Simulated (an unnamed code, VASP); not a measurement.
# Cross-check of Cr2CoO4 (Cochromite) between VASP and the unnamed code

Aim: how closely do two programs agree when they are given the same cell, functional and k mesh?

Calculated with the unnamed code; plane waves, with VASP 6.6.1 beside it; single point at PBE, DFT+U.

In doubt: warnings of the run leave room for a lower electronic state, so energies may not be the lowest and differences between runs may mislead.

## (1) Starting point

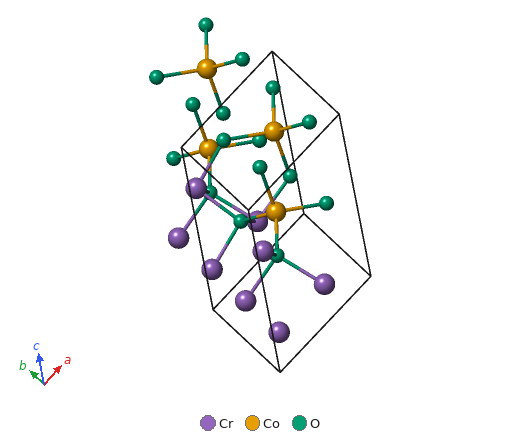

The starting structure, seen slightly off an axis (chromium purple, cobalt orange, oxygen teal). 1×2×1 cells are drawn. Bonds to atoms that aren't drawn are left out.

Structure file:

```cif
data_structure
_symmetry_space_group_name_H-M 'Fd-3m:1'
_symmetry_Int_Tables_number 227
_cell_length_a 8.3346
_cell_length_b 8.3346
_cell_length_c 8.3346
_cell_angle_alpha 90.000
_cell_angle_beta 90.000
_cell_angle_gamma 90.000
_cell_volume 578.97
loop_
_atom_site_label
_atom_site_type_symbol
_atom_site_symmetry_multiplicity
_atom_site_Wyckoff_symbol
_atom_site_fract_x
_atom_site_fract_y
_atom_site_fract_z
_atom_site_occupancy
Cr1 Cr 16 d 0.12500 0.62500 0.12500 1
Co1 Co 8 a 0.25000 0.25000 0.25000 1
O1 O 32 e 0.38600 0.38600 0.38600 1
```

## (2) VASP: single point, PBE, DFT+U

A single point gives forces, pressure and levels at one fixed geometry, so differences don't come from the geometry; what else differs is listed under the comparison.

Lines of VASP's logs that name or quote its potential files are left out.

Input file INCAR:

```
SYSTEM = Cr2CoO4
PREC = Normal
ENCUT = 480
EDIFF = 1E-06
NELM = 150
ISMEAR = -1
SIGMA = 0.05
LREAL = .FALSE.
ALGO = Normal
GGA = PE
NBANDS = 79
ISPIN = 2
MAGMOM = 3 3 -3 -3 3 3 0 0 0 0 0 0 0 0
LDAU = .TRUE.
LDAUTYPE = 2
LDAUL = 2 2 -1
LDAUU = 3.5 3.5 0
LDAUJ = 0 0 0
LDAUPRINT = 1
LASPH = .TRUE.
LMAXMIX = 4
LORBIT = 11
LWAVE = .FALSE.
LCHARG = .FALSE.
KPAR = 4
AMIX = 0.2
BMIX = 1E-04
AMIX_MAG = 0.8
BMIX_MAG = 1E-04
```

Input file POSCAR:

```
Cr2CoO4
1.0
    0.0000000000      4.1673000000      4.1673000000
    4.1673000000      0.0000000000      4.1673000000
    4.1673000000      4.1673000000      0.0000000000
Cr Co O
4 2 8
Direct
    0.1250000000      0.1250000000      0.1250000000
    0.6250000000      0.1250000000      0.1250000000
    0.1250000000      0.1250000000      0.6250000000
    0.1250000000      0.6250000000      0.1250000000
    0.7500000000      0.7500000000      0.7500000000
    0.5000000000      0.5000000000      0.5000000000
    0.8860000000      0.8860000000      0.8860000000
    0.9080000000      0.3640000000      0.3640000000
    0.8860000000      0.8860000000      0.3420000000
    0.3640000000      0.9080000000      0.3640000000
    0.3420000000      0.8860000000      0.8860000000
    0.3640000000      0.3640000000      0.3640000000
    0.8860000000      0.3420000000      0.8860000000
    0.3640000000      0.3640000000      0.9080000000
```

Input file KPOINTS:

```
Automatic mesh
0
Gamma
6 6 6
0 0 0
```

The projector-augmented-wave data sets are Cr_pv, Co and O (PBE family, release 64).

Run with:

```
$ mpirun -np 4 vasp_std
```

Numbers of over 12 decimals in the logs are rounded to 6 here.

The log of the run:

```text
[banner, memory and clock lines left out]
running    4 mpi-ranks, on    1 nodes
 distrk:  each k-point on    1 cores,    4 groups
 distr:  one band on    1 cores,    1 groups

 POSCAR found type information on POSCAR CrCoO
 POSCAR found :  3 types and      14 ions
 LDA part: xc-table for (Slater+PW92), standard interpolation
 POSCAR, INCAR and KPOINTS ok, starting setup
 FFT: planning ... GRIDC
 FFT: planning ... GRID_SOFT
 FFT: planning ... GRID
 WAVECAR not read
 entering main loop
       N       E                     dE             d eps       ncg     rms          rms(c)
DAV:   1     0.155454100817E+04    0.15545E+04   -0.55087E+04 14584   0.161E+03
DAV:   2     0.117415267051E+03   -0.14371E+04   -0.13179E+04 14675   0.491E+02
DAV:   3    -0.105727964050E+03   -0.22314E+03   -0.21003E+03 16101   0.201E+02
DAV:   4    -0.118605110706E+03   -0.12877E+02   -0.12641E+02 16400   0.492E+01
DAV:   5    -0.118961221119E+03   -0.35611E+00   -0.35517E+00 19094   0.853E+00    0.491E+01
DAV:   6    -0.102271984819E+03    0.16689E+02   -0.59000E+01 20205   0.497E+01    0.332E+01
DAV:   7    -0.103944014613E+03   -0.16720E+01   -0.16972E+01 20365   0.265E+01    0.239E+01
DAV:   8    -0.104319704281E+03   -0.37569E+00   -0.21987E+00 18594   0.112E+01    0.199E+01
DAV:   9    -0.104730813000E+03   -0.41111E+00   -0.46982E-01 18254   0.383E+00    0.926E+00
DAV:  10    -0.104899526084E+03   -0.16871E+00   -0.23035E-01 17979   0.358E+00    0.184E+00
DAV:  11    -0.104908032776E+03   -0.85067E-02   -0.43910E-02 16586   0.121E+00    0.854E-01
DAV:  12    -0.104906137776E+03    0.18950E-02   -0.14620E-02 17511   0.638E-01    0.502E-01
DAV:  13    -0.104907685075E+03   -0.15473E-02   -0.30891E-03 19592   0.447E-01    0.212E-01
DAV:  14    -0.104907731101E+03   -0.46025E-04   -0.55668E-04 16888   0.116E-01    0.136E-01
DAV:  15    -0.104907862059E+03   -0.13096E-03   -0.17751E-04 18639   0.104E-01    0.480E-02
DAV:  16    -0.104907867778E+03   -0.57190E-05   -0.77859E-05 18150   0.674E-02    0.214E-02
DAV:  17    -0.104907870333E+03   -0.25546E-05   -0.10840E-05 17550   0.205E-02    0.138E-02
DAV:  18    -0.104907872319E+03   -0.19866E-05   -0.34059E-06 13843   0.122E-02    0.909E-03
DAV:  19    -0.104907874407E+03   -0.20872E-05   -0.29790E-06 11815   0.126E-02    0.503E-03
DAV:  20    -0.104907874577E+03   -0.17056E-06   -0.81760E-07  9927   0.520E-03
   1 F= -.10490787E+03 E0= -.10490787E+03  d E =-.538210E-11  mag=     6.0000
```

From OUTCAR (step 2):

```text
ion  position               nearest neighbor table
   1  0.125  0.125  0.125-   8 2.00  10 2.00  11 2.00  13 2.00   9 2.00  14 2.00   2 2.95   3 2.95
                             4 2.95   3 2.95   4 2.95   2 2.95
   2  0.625  0.125  0.125-   7 2.00  12 2.00  10 2.00   9 2.00  13 2.00  14 2.00   1 2.95   3 2.95
                             4 2.95   1 2.95   3 2.95   4 2.95
   3  0.125  0.125  0.625-   7 2.00  12 2.00  10 2.00  11 2.00   8 2.00  13 2.00   1 2.95   1 2.95
                             2 2.95   4 2.95   4 2.95   2 2.95
   4  0.125  0.625  0.125-   7 2.00  12 2.00   9 2.00  11 2.00   8 2.00  14 2.00   1 2.95   3 2.95
                             1 2.95   2 2.95   3 2.95   2 2.95
   5  0.750  0.750  0.750-   9 1.96  11 1.96  13 1.96   7 1.96
   6  0.500  0.500  0.500-   8 1.96  10 1.96  14 1.96  12 1.96
   7  0.886  0.886  0.886-   5 1.96   3 2.00   4 2.00   2 2.00
   8  0.908  0.364  0.364-   6 1.96   1 2.00   4 2.00   3 2.00
   9  0.886  0.886  0.342-   5 1.96   1 2.00   4 2.00   2 2.00
  10  0.364  0.908  0.364-   6 1.96   1 2.00   3 2.00   2 2.00
  11  0.342  0.886  0.886-   5 1.96   1 2.00   4 2.00   3 2.00
  12  0.364  0.364  0.364-   6 1.96   3 2.00   4 2.00   2 2.00
  13  0.886  0.342  0.886-   5 1.96   1 2.00   3 2.00   2 2.00
  14  0.364  0.364  0.908-   6 1.96   1 2.00   4 2.00   2 2.00

  LATTYP: Found a face centered cubic cell.
 ALAT       =     8.3346000000

 Subroutine GETGRP returns: Found 48 space group operations
 (whereof 24 operations were pure point group operations)

The static configuration has the point symmetry T_d .
 The point group associated with its full space group is O_h .

 Found     46 irreducible k-points:

   k-points           NKPTS =     46   k-points in BZ     NKDIM =     46   number of bands    NBANDS=     79

   dimension x,y,z NGX =    32 NGY =   32 NGZ =   32
   dimension x,y,z NGXF=    64 NGYF=   64 NGZF=   64

   ENCUT  =  480.0 eV  35.28 Ry    5.94 a.u.  10.53 10.53 10.53*2*pi/ulx,y,z

   NELECT =     114.0000    total number of electrons

 k-points in reciprocal lattice and weights: Automatic mesh
   0.00000000  0.00000000  0.00000000       0.005
   0.16666667  0.00000000  0.00000000       0.019
   0.00000000  0.16666667  0.00000000       0.019
   0.33333333  0.00000000  0.00000000       0.019
   0.00000000  0.33333333  0.00000000       0.019
   0.50000000  0.00000000  0.00000000       0.009
   0.00000000  0.50000000  0.00000000       0.009
   0.16666667  0.16666667  0.00000000       0.019
   0.00000000  0.16666667  0.16666667       0.009
[...]
0.16666667 -0.33333333  0.50000000       0.019
   0.50000000  0.16666667 -0.33333333       0.019

atom =   1  type =  1  l = 2

 onsite density matrix

spin component  1

  0.9494  0.0014  0.0197  0.0014  0.0009
  0.0014  0.9519 -0.0059  0.0014  0.0102
  0.0197 -0.0059  0.3088 -0.0106 -0.0050
  0.0014  0.0014 -0.0106  0.9494 -0.0166
  0.0009  0.0102 -0.0050 -0.0166  0.3146

spin component  2

  0.0475 -0.0012 -0.0045 -0.0005 -0.0002
 -0.0012  0.0484  0.0035 -0.0012 -0.0061
 -0.0045  0.0035  0.2229  0.0024  0.0026
 -0.0005 -0.0012  0.0024  0.0475  0.0038
 -0.0002 -0.0061  0.0026  0.0038  0.2198

 occupancies and eigenvectors

[...]
o =  0.9886  v = -0.7071  0.0000 -0.0000  0.7071 -0.0000  0.0000  0.0000  0.0000  0.0000  0.0000      0.0000  0.0000  0.0000  0.0000  0.0000  0.0000  0.0000  0.0000  0.0000  0.0000

 average (electrostatic) potential at core
       1 -70.2007       2 -70.2007       3 -70.2509       4 -70.2509       5 -82.3374
       6 -82.3374       7 -68.9963       8 -68.9963       9 -68.9773      10 -68.9773
      11 -68.9963      12 -68.9963      13 -68.9773      14 -68.9773

 E-fermi :   6.7404

 spin component 1
 k-point     1 :       0.0000    0.0000    0.0000
  band No.  band energies     occupation
    ...
     56       4.7808      1.00000
     57       4.7950      1.00000
     58       5.0144      1.00000
     59       5.0177      1.00000
     60       5.0190      1.00000
     61       9.2490      0.00000
     62       9.3368      0.00000
     63       9.4098      0.00000
     64       9.4279      0.00000
     65       9.6148      0.00000
    ...

 k-point     2 :       0.1667    0.0000    0.0000
  band No.  band energies     occupation
    ...
     56       4.6864      1.00000
     57       4.7804      1.00000
     58       4.9958      1.00000
     59       5.0895      1.00000
     60       5.0898      1.00000
     61       9.1943      0.00000
     62       9.3307      0.00000
     63       9.4007      0.00000
     64       9.5183      0.00000
     65       9.5478      0.00000
    ...

 k-point     3 :       0.0000    0.1667    0.0000
  band No.  band energies     occupation
    ...
     56       4.7227      1.00000
     57       4.7516      1.00000
     58       5.0332      1.00000
     59       5.0980      1.00000
     60       5.1542      1.00000
     61       9.2935      0.00000
     62       9.3195      0.00000
     63       9.3828      0.00000
     64       9.5265      0.00000
     65       9.5602      0.00000
    ...

 k-point     4 :       0.3333    0.0000    0.0000
  band No.  band energies     occupation
    ...
     56       4.6944      1.00000
     57       4.9219      1.00000
     58       5.0082      1.00000
     59       5.1374      1.00000
     60       5.1823      1.00000
     61       9.0991      0.00000
     62       9.2997      0.00000
     63       9.3576      0.00000
     64       9.4017      0.00000
     65       9.5770      0.00000
    ...

 k-point     5 :       0.0000    0.3333    0.0000
  band No.  band energies     occupation
    ...
     56       4.7082      1.00000
     57       4.7118      1.00000
     58       5.0818      1.00000
     59       5.1807      1.00000
     60       5.2342      1.00000
     61       9.1669      0.00000
     62       9.3374      0.00000
     63       9.3713      0.00000
     64       9.5071      0.00000
     65       9.8041      0.00000
    ...

 k-point     6 :       0.5000    0.0000    0.0000
  band No.  band energies     occupation
    ...
     56       4.7856      1.00000
     57       4.9161      1.00000
     58       5.1293      1.00000
     59       5.1444      1.00000
     60       5.1605      1.00000
     61       9.0603      0.00000
     62       9.3107      0.00000
     63       9.3111      0.00000
     64       9.3426      0.00000
     65       9.5728      0.00000
    ...

  Total        8.0176645      8.1720151      8.1720151      0.0000000      0.0458952      0.0000000
  in kB       88.7491428     90.4576813     90.4576813      0.0000000      0.5080231      0.0000000
  external PRESSURE =      89.8881685 kB  Pullay stress =       0.0000000 kB

  energy-cutoff  :      480.00
  volume of cell :      144.74
      direct lattice vectors                 reciprocal lattice vectors
     0.000000000  4.167300000  4.167300000    -0.119981763  0.119981763  0.119981763
     4.167300000  0.000000000  4.167300000     0.119981763 -0.119981763  0.119981763
     4.167300000  4.167300000  0.000000000     0.119981763  0.119981763 -0.119981763

 POSITION                                       TOTAL-FORCE (eV/Angst)
 -----------------------------------------------------------------------------------
      1.04183      1.04183      1.04183         0.000000     -0.000000      0.000000
      1.04183      3.12548      3.12548         0.000000     -0.000000      0.000000
      3.12548      3.12548      1.04183         0.000000     -0.000000      0.000000
      3.12548      1.04183      3.12548         0.000000     -0.000000      0.000000
      6.25095      6.25095      6.25095         0.041800     -0.000000      0.000000
      4.16730      4.16730      4.16730        -0.041800     -0.000000     -0.000000
      7.38446      7.38446      7.38446        -0.242051     -0.115064     -0.115064
      3.03379      5.30081      5.30081         0.242051     -0.115064     -0.115064
      5.11744      5.11744      7.38446         0.141365      0.142624     -0.142624
      5.30081      3.03379      5.30081        -0.141365      0.142624     -0.142624
      7.38446      5.11744      5.11744        -0.242051      0.115064      0.115064
      3.03379      3.03379      3.03379         0.242051      0.115064      0.115064
      5.11744      7.38446      5.11744         0.141365     -0.142624      0.142624
      5.30081      5.30081      3.03379        -0.141365     -0.142624      0.142624
 -----------------------------------------------------------------------------------
    total drift:                               -0.000000     -0.000000      0.000000

  FREE ENERGIE OF THE ION-ELECTRON SYSTEM (eV)
  ---------------------------------------------------
  free  energy   TOTEN  =      -104.9078745772 eV

  energy  without entropy=     -104.9078745772  energy(sigma->0) =     -104.90787458

 total charge
# of ion       s       p       d       tot
------------------------------------------
    1        0.306   6.359   4.029  10.693
    2        0.306   6.359   4.029  10.693
    3        0.306   6.359   4.027  10.692
    4        0.306   6.359   4.027  10.692
    5        0.343   0.424   7.142   7.910
    6        0.343   0.424   7.142   7.910
    7        1.557   3.521   0.000   5.078
    8        1.557   3.521   0.000   5.078
    9        1.557   3.522   0.000   5.079
   10        1.557   3.522   0.000   5.079
   11        1.557   3.521   0.000   5.078
   12        1.557   3.521   0.000   5.078
   13        1.557   3.522   0.000   5.079
   14        1.557   3.522   0.000   5.079
--------------------------------------------------
tot         14.367  54.455  30.397  99.219

 magnetization (x)
# of ion       s       p       d       tot
------------------------------------------
    1        0.022   0.031   2.882   2.935
    2        0.022   0.031   2.882   2.935
    3       -0.018  -0.024  -2.822  -2.863
    4       -0.018  -0.024  -2.822  -2.863
    5        0.015   0.045   2.631   2.691
    6        0.015   0.045   2.631   2.691
    7        0.005   0.038   0.000   0.043
    8        0.005   0.038   0.000   0.043
    9        0.003   0.026   0.000   0.029
   10        0.003   0.026   0.000   0.029
   11        0.005   0.038   0.000   0.043
   12        0.005   0.038   0.000   0.043
   13        0.003   0.026   0.000   0.029
   14        0.003   0.026   0.000   0.029
--------------------------------------------------
tot          0.070   0.363   5.382   5.815

[... 6 further parts left out ...]
```

The run ends at a pressure of 8.99 GPa, with forces up to 0.29 eV/Å.

(Continued in part 2 of 2.)

[Lines on the potential files, build, host, timing and source positions are cut from VASP's logs without a mark.]

[Logs are printed without paths, hosts, clocks, repeated set-up lines and the standing remarks that a program may print on its own settings, such as how far it seeks lower states.]

[Hosts, paths, dates, database ids (printed as entryN), source tags and the programs' standing remarks are cut or masked in the printed files.]
